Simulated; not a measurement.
# From PBEsol to G0W0: In2Se3 (layers cut from the bulk crystal), part 2 of 3

Wanted: the gap of In2Se3 (layers cut from the bulk crystal) with a many-body correction, and the time that it takes.

PBEsol, then G0W0 on it, plane waves, PAW. Known limits of the many-body steps: finite bands, screening cutoff and k mesh; no spin-orbit coupling in G0W0; d shells not analysed; screening cutoff under 40 eV in some runs.

So far. Step 2 (Bands along the symmetry lines): Over mesh and path the gap is 0.367 eV, from k = (0.100, 0.000, 0.000) to k = (0.500, 0.000, 0.000). The least direct gap found is 0.628 eV, at k = (0.500, 0.000, 0.000). The program's warnings for this run: xc potential rough in thin density.

## (3) One-shot GW

G0W0 replaces the xc potential by a self-energy built once from the orbitals of the start. Levels are corrected in the window of bands that the input names, at points of the mesh.

This step: G0W0 on PBEsol, plane waves, PAW; PAW set soft_1.

input.yaml

```yaml
crystal:
  lattice:
    - [3.9010316537, 0.0005764493, 0.0]
    - [-1.9515920352, 3.3786674895, 0.0]
    - [0.0, 0.0, 36.0]
  atoms:
    - { symbol: Se, position: [0.3357286195, 0.6691266763, 0.4114452661] }
    - { symbol: In, position: [0.6689993375, 0.3357468449, 0.4490245448] }
    - { symbol: Se, position: [0.002670878, 0.002662688, 0.5] }
    - { symbol: In, position: [0.3363424185, 0.6695785311, 0.5509754552] }
    - { symbol: Se, position: [0.6696131365, 0.3361986997, 0.5885547339] }
  periodic: [true, true, false]
kpoints:
  mp_grid: { grid: [6, 6, 1] }
hamiltonian:
  xc: pbesol
  pseudopotentials: { kind: paw, paw: { folder: soft_1 }, xc_functional: pbe }
scf:
  occupations: { method: fixed }
  convergence: { dr2_threshold: 1.0e-10 }
gw:
  n_empty_bands: 380
  ecut_chi: 50.0
  qp_bands: [v2, c2]
  qp_kpoints: band_edges
  screening: { model: contour_deformation }
```

Run with:

```sh
> dft run input.yaml --threads 4 --pin off --max-ram 17510MiB --backend cpu --events-out ev --progress --plain --runs-dir out
```

Numbers of over 12 decimals in the logs are rounded to 6 here.

The program printed:

```text
[...]
Crystal: 5 atoms, lattice volume = 474.531 Å³
Basis set: ecut = 420 eV, 9401 PW (Γ)
Bands: 45, of which v1, the nominal top of the filled ones, is band 37 counted from 1 (36 counted from 0)
Symmetry: 2 space group operations
[...]
k-points: 20 of 36
[...]
iter 1 solved again at ethr=3.10e-3 eV; its pass at ethr=3.10e-3 eV (dr2=2.29e0 eV) is discarded
[...]
SCF iter  12: F=-27325.889250 eV  HF=-27325.889250 eV  |F-HF|=2.07e-10  |Δ(HF+E_count)|=  4.73e-11  Δρ=4.73e-8  dr2=1.32e-11  ethr=1.00e-12  ⟨swp⟩=23.1  Hψ=6046  notcnv=0
SCF 1 converged in 12 iterations: F = -27325.889250 eV  dr2 = 1.32e-11
[...]
NSCF: frozen V_eff on 20 k-points
G₀W₀ screening: q 1/20
[... further progress lines ...]
[...]
SCF converged after 12 iterations
Free energy (F): -27325.889250 eV
[...]
Internal energy: -27325.889250 eV  (E = F + TS)
E sigma→0 (E₀):  -27325.889250 eV
Fermi energy:    -6.131331 eV
[...]
--- Band table (eV; the first three rows and the last of 20) ---
  k-point 0: bands = [... 33 lower, -6.2441, -6.2426, -6.1479, -6.1458, -4.5459, -3.1542, -2.9136, -0.9583 (-0.9583°), ... 4 higher]
  k-point 1: bands = [... 33 lower, -7.1820, -6.7284, -6.5623, -6.1313, -3.5501, -3.2558, -1.7884, -0.8952 (-0.8952°), ... 4 higher]
  k-point 2: bands = [... 33 lower, -7.6377, -7.1250, -6.5689, -6.2876, -5.0878, -2.9873, -2.1168, -0.5444, ... 4 higher]
  k-point 19: bands = [... 33 lower, -8.0956, -7.3696, -6.5053, -6.3818, -5.7536, -3.2903, -2.2590, -0.8008, ... 4 higher]
  ° read free of the cell's end (the report's vacuum.weakly_bound_levels)
--- G₀W₀: contour deformation, 8 samples at zero and on the imaginary axis and 1 off it, 36 q-points, 380 empty bands' worth ---
  eigenvalues of the whole cell's RPA ε∞ on this k-mesh (on a slab, of 1 + 4πα/V) = 1.2229, 5.5328, 5.5341; static W/v taken at q = 0 is 0.371464
  gw.qp_kpoints: band_edges: 20 of 20 stored k-points solved, in 1 pass; an edge of the gap read off the rows below is read off those points alone
  `?` marks the rows in doubt; gw_qp.tsv's column doubts and the gw_qp event give each row's grounds
    ik  band        ε_KS         Σx   Σc(E_QP)       V_xc       Z   E_QP_lin       E_QP  E_QP is
     0    36     -6.1479   -18.2123     1.9729   -16.0849  0.6815    -6.3054    -6.3022  root
     0    37     -6.1458   -18.2127     1.9722   -16.0863  0.6815    -6.3031    -6.2999  root
     0    38     -4.5459   -11.0515    -2.7846   -14.3306  0.7076    -3.9881    -4.0514  root ?
     0    39     -3.1542   -10.0097    -3.3067   -14.2967  0.7112    -2.4300    -2.1739  root ?
     1    36     -6.5623   -17.7343     2.1092   -15.4468  0.6690    -6.7450    -6.7405  root
     1    37     -6.1313   -18.0151     1.9342   -15.9423  0.6833    -6.2723    -6.2699  root
     1    38     -3.5501   -11.2069    -3.3182   -15.0762  0.6952    -2.9025    -2.9990  root ?
     1    39     -3.2558   -10.3953    -3.2152   -14.5558  0.7012    -2.5855    -2.3105  root ?
     2    36     -6.5689   -17.3453     2.1622   -14.9800  0.6693    -6.7787    -6.7721  root
     2    37     -6.2876   -17.9495     1.9746   -15.8220  0.6811    -6.4436    -6.4404  root
     2    38     -5.0878   -10.2894    -2.8952   -13.6465  0.7066    -4.5751    -4.6259  root
     2    39     -2.9873   -10.2801    -3.4617   -14.7078  0.6935    -2.2809    -2.0214  root ?
     3    36     -6.5057   -17.5203     2.1436   -15.1754  0.6695    -6.7119    -6.7070  root
     3    37     -6.3815   -17.9489     2.0025   -15.7854  0.6779    -6.5460    -6.5424  root
     3    38     -5.7532   -10.6572    -2.4651   -13.5361  0.7043    -5.3062    -5.3393  root
     3    39     -3.2899    -9.7030    -3.3913   -14.0319  0.6974    -2.6280    -2.3523  root ?
     4    36     -6.5638   -17.7341     2.1095   -15.4462  0.6690    -6.7466    -6.7421  root
     4    37     -6.1324   -18.0137     1.9346   -15.9403  0.6833    -6.2735    -6.2711  root
     4    38     -3.5475   -11.2035    -3.3197   -15.0744  0.6952    -2.8999    -2.9964  root ?
     4    39     -3.2583   -10.3994    -3.2139   -14.5586  0.7013    -2.5878    -2.3129  root ?
     5    36     -6.9502   -17.2045     2.1872   -14.8153  0.6730    -7.1613    -7.1522  root
     5    37     -6.3779   -17.4717     2.0738   -15.2184  0.6755    -6.5614    -6.5573  root
     5    38     -3.7101   -11.2995    -3.2690   -15.1030  0.6931    -3.0891    -3.1754  root ?
     5    39     -3.0911   -10.9336    -3.3353   -15.2335  0.7165    -2.3589    -2.1266  root ?
     6    36     -7.1387   -16.8805     2.2231   -14.4525  0.6507    -7.3530    -7.3436  root
     6    37     -6.4878   -17.6113     2.0909   -15.3340  0.6739    -6.6789    -6.6742  root
     6    38     -4.5796   -11.1234    -2.8425   -14.4517  0.6996    -4.0339    -4.0938  root ?
     6    39     -3.0899   -10.6496    -3.3305   -14.9271  0.6911    -2.4085    -2.1429  root ?
     7    36     -7.1381   -16.8804     2.2229   -14.4525  0.6505    -7.3522    -7.3430  root
     7    37     -6.4882   -17.6110     2.0912   -15.3334  0.6739    -6.6793    -6.6746  root
     7    38     -4.5791   -11.1214    -2.8434   -14.4507  0.6996    -4.0333    -4.0932  root ?
     7    39     -3.0897   -10.6517    -3.3303   -14.9291  0.6910    -2.4082    -2.1425  root ?
     8    36     -6.9500   -17.2039     2.1873   -14.8146  0.6731    -7.1610    -7.1519  root
     8    37     -6.3780   -17.4714     2.0741   -15.2178  0.6754    -6.5615    -6.5574  root
     8    38     -3.7075   -11.2979    -3.2703   -15.1030  0.6931    -3.0863    -3.1728  root ?
     8    39     -3.0926   -10.9353    -3.3346   -15.2345  0.7150    -2.3619    -2.1279  root ?
     9    36     -6.5627   -17.7342     2.1093   -15.4466  0.6690    -6.7454    -6.7409  root
     9    37     -6.1316   -18.0147     1.9343   -15.9418  0.6833    -6.2726    -6.2702  root
     9    38     -3.5494   -11.2060    -3.3186   -15.0757  0.6952    -2.9018    -2.9983  root ?
     9    39     -3.2565   -10.3964    -3.2148   -14.5566  0.7013    -2.5860    -2.3112  root ?
    10    36     -6.5682   -17.3458     2.1616   -14.9811  0.6693    -6.7779    -6.7713  root
    10    37     -6.2889   -17.9484     1.9752   -15.8202  0.6810    -6.4450    -6.4419  root
    10    38     -5.0887   -10.2889    -2.8948   -13.6456  0.7066    -4.5761    -4.6269  root
    10    39     -2.9880   -10.2801    -3.4615   -14.7074  0.6936    -2.2816    -2.0222  root ?
    11    36     -7.1383   -16.8798     2.2230   -14.4519  0.6507    -7.3526    -7.3432  root
    11    37     -6.4873   -17.6125     2.0906   -15.3355  0.6740    -6.6782    -6.6736  root
    11    38     -4.5821   -11.1225    -2.8416   -14.4498  0.6996    -4.0366    -4.0964  root ?
    11    39     -3.0894   -10.6497    -3.3306   -14.9274  0.6911    -2.4079    -2.1422  root ?
    12    36     -7.3340   -16.5340     2.2803   -14.0437  0.6480    -7.5496    -7.5439  root
    12    37     -6.9042   -17.4743     2.1460   -15.1296  0.6814    -7.1091    -7.1030  root
    12    38     -3.8025   -10.8537    -3.2745   -14.6527  0.6965    -3.1966    -3.2780  root ?
    12    39     -3.7984   -10.8517    -3.2765   -14.6527  0.6965    -3.1922    -3.2737  root ?
    13    36     -7.1380   -16.8802     2.2229   -14.4523  0.6505    -7.3521    -7.3429  root
    13    37     -6.4881   -17.6113     2.0911   -15.3338  0.6739    -6.6791    -6.6744  root
    13    38     -4.5797   -11.1212    -2.8431   -14.4502  0.6996    -4.0340    -4.0939  root ?
    13    39     -3.0895   -10.6517    -3.3303   -14.9292  0.6910    -2.4080    -2.1423  root ?
    14    36     -6.5687   -17.3454     2.1620   -14.9803  0.6693    -6.7785    -6.7719  root
    14    37     -6.2879   -17.9492     1.9748   -15.8215  0.6811    -6.4440    -6.4408  root
    14    38     -5.0880   -10.2893    -2.8951   -13.6463  0.7066    -4.5753    -4.6261  root
    14    39     -2.9875   -10.2801    -3.4617   -14.7077  0.6935    -2.2811    -2.0216  root ?
    15    36     -6.9503   -17.2047     2.1871   -14.8155  0.6730    -7.1614    -7.1523  root
    15    37     -6.3778   -17.4718     2.0737   -15.2186  0.6754    -6.5614    -6.5573  root
    15    38     -3.7110   -11.3000    -3.2685   -15.1031  0.6930    -3.0901    -3.1764  root ?
    15    39     -3.0906   -10.9330    -3.3356   -15.2331  0.7170    -2.3579    -2.1261  root ?
    16    36     -6.5045   -17.5216     2.1428   -15.1776  0.6696    -6.7106    -6.7057  root
    16    37     -6.3829   -17.9480     2.0032   -15.7837  0.6779    -6.5476    -6.5440  root
    16    38     -5.7549   -10.6573    -2.4639   -13.5348  0.7043    -5.3081    -5.3412  root
    16    39     -3.2914    -9.7019    -3.3908   -14.0304  0.6974    -2.6296    -2.3538  root ?
    17    36     -7.1385   -16.8799     2.2230   -14.4520  0.6507    -7.3529    -7.3434  root
    17    37     -6.4871   -17.6126     2.0905   -15.3357  0.6740    -6.6781    -6.6734  root
    17    38     -4.5823   -11.1232    -2.8413   -14.4502  0.6996    -4.0368    -4.0966  root ?
    17    39     -3.0895   -10.6489    -3.3306   -14.9266  0.6911    -2.4080    -2.1423  root ?
    18    36     -7.1388   -16.8804     2.2231   -14.4524  0.6506    -7.3532    -7.3437  root
    18    37     -6.4875   -17.6118     2.0907   -15.3347  0.6739    -6.6786    -6.6739  root
    18    38     -4.5805   -11.1238    -2.8419   -14.4515  0.6996    -4.0349    -4.0947  root ?
    18    39     -3.0898   -10.6488    -3.3305   -14.9264  0.6911    -2.4085    -2.1428  root ?
    19    36     -6.5053   -17.5206     2.1434   -15.1760  0.6695    -6.7116    -6.7066  root
    19    37     -6.3818   -17.9487     2.0027   -15.7850  0.6779    -6.5464    -6.5428  root
    19    38     -5.7536   -10.6572    -2.4648   -13.5358  0.7043    -5.3067    -5.3398  root
    19    39     -3.2903    -9.7027    -3.3912   -14.0315  0.6974    -2.6284    -2.3527  root ?
```

Run time: 15 min. Hardware: 4 threads of Arm Neoverse V1, shared host; peak memory 3.7 GiB.

Numbers from this step:

- bands summed: 417
- plane waves in the screening matrix: 365
- q-points in the mesh: 36
- G0W0 gap over the corrected points: 0.9287 eV
- k of the valence top: 0, 0.1667, 0
- k of the conduction bottom: -0.5, 0, 0
- starting gap on the mesh: 0.3765 eV
- Z at the valence top: 0.6833
- Z at the conduction bottom: 0.7043
- least direct G0W0 gap over the corrected points: 1.203 eV

Over all 20 irreducible mesh points the G0W0 gap is 0.929 eV, from k = (0.000, 0.167, 0.000) to k = (-0.500, 0.000, 0.000). The PBEsol gap of this run on the mesh is 0.376 eV. The two states that bound the G0W0 gap lie that far apart at the start, so the correction of the gap is 0.929 − 0.376 = +0.553 eV. The program marks 34 of the 80 corrected levels as in doubt (Σc rises, energies apart), neither edge state among them.

Labels follow the order of the start: v1 is the top filled band, c1 the lowest empty one; levels that stay degenerate share a row, the window can cut a multiplet, doubted levels are not marked in this list, bands outside the window were not corrected, and the list may be a part of the corrected levels. The levels before and after the correction (eV, zero at the valence-band top of each column):

|  | conduction bottom | valence top |
| --- | --- | --- |
| Kohn-Sham | 0.38 | 0.00 |
| G0W0 | 0.93 | 0.00 |

|  | level | occupation | energy (eV) |
| --- | --- | --- | --- |
| Kohn-Sham | (0 0.167 0) v2 | 2 | -0.431 |
| Kohn-Sham | (0 0.167 0) v1 | 2 | 0.000 |
| Kohn-Sham | (0 0.167 0) c1 | 0 | 2.581 |
| Kohn-Sham | (0 0.167 0) c2 | 0 | 2.875 |
| Kohn-Sham | (-0.5 0 0) v2 | 2 | -0.373 |
| Kohn-Sham | (-0.5 0 0) v1 | 2 | -0.252 |
| Kohn-Sham | (-0.5 0 0) c1 | 0 | 0.376 |
| Kohn-Sham | (-0.5 0 0) c2 | 0 | 2.840 |
| G0W0 | (0 0.167 0) v2 | 2 | -0.471 |
| G0W0 | (0 0.167 0) v1 | 2 | 0.000 |
| G0W0 | (0 0.167 0) c1 | 0 | 3.271 |
| G0W0 | (0 0.167 0) c2 | 0 | 3.959 |
| G0W0 | (-0.5 0 0) v2 | 2 | -0.436 |
| G0W0 | (-0.5 0 0) v1 | 2 | -0.274 |
| G0W0 | (-0.5 0 0) c1 | 0 | 0.929 |
| G0W0 | (-0.5 0 0) c2 | 0 | 3.916 |

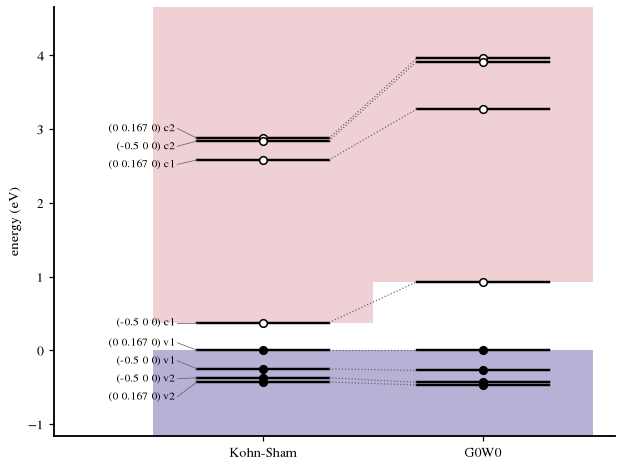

Levels before and after the correction. Shaded: valence and conduction bands. Filled marks are occupied levels, open marks empty ones.

The parts of the quasiparticle energy for the two states that bound the G0W0 gap, in eV on the run's own scale (QP = start + Σx + Σc − Vxc, with Σc at the quasiparticle energy):

| edge | k | band | start | Σx | Σc | Vxc | Z | QP |
| --- | --- | --- | --- | --- | --- | --- | --- | --- |
| valence top | (0.000, 0.167, 0.000) | 37 | −6.131 | −18.015 | 1.934 | −15.942 | 0.683 | −6.270 |
| conduction bottom | (-0.500, 0.000, 0.000) | 38 | −5.755 | −10.657 | −2.464 | −13.535 | 0.704 | −5.341 |

(Continued in part 3 of 3.)

[Paths, hosts, dates, memory and timing lines, banners, echoed tables and standing remarks are left out of the program output.]

[Logs are printed without paths, hosts, clocks, repeated set-up lines and the standing remarks that a program may print on its own settings, such as how far it seeks lower states.]

[Runs of the session that timed out or met a known fault of the program may be left out.]

[Cells called generated may have been cut or substituted from an entry of the Crystallography Open Database or the Materials Project.]

[Hosts, paths, dates, database ids (printed as entryN), source tags and the programs' standing remarks are cut or masked in the printed files.]
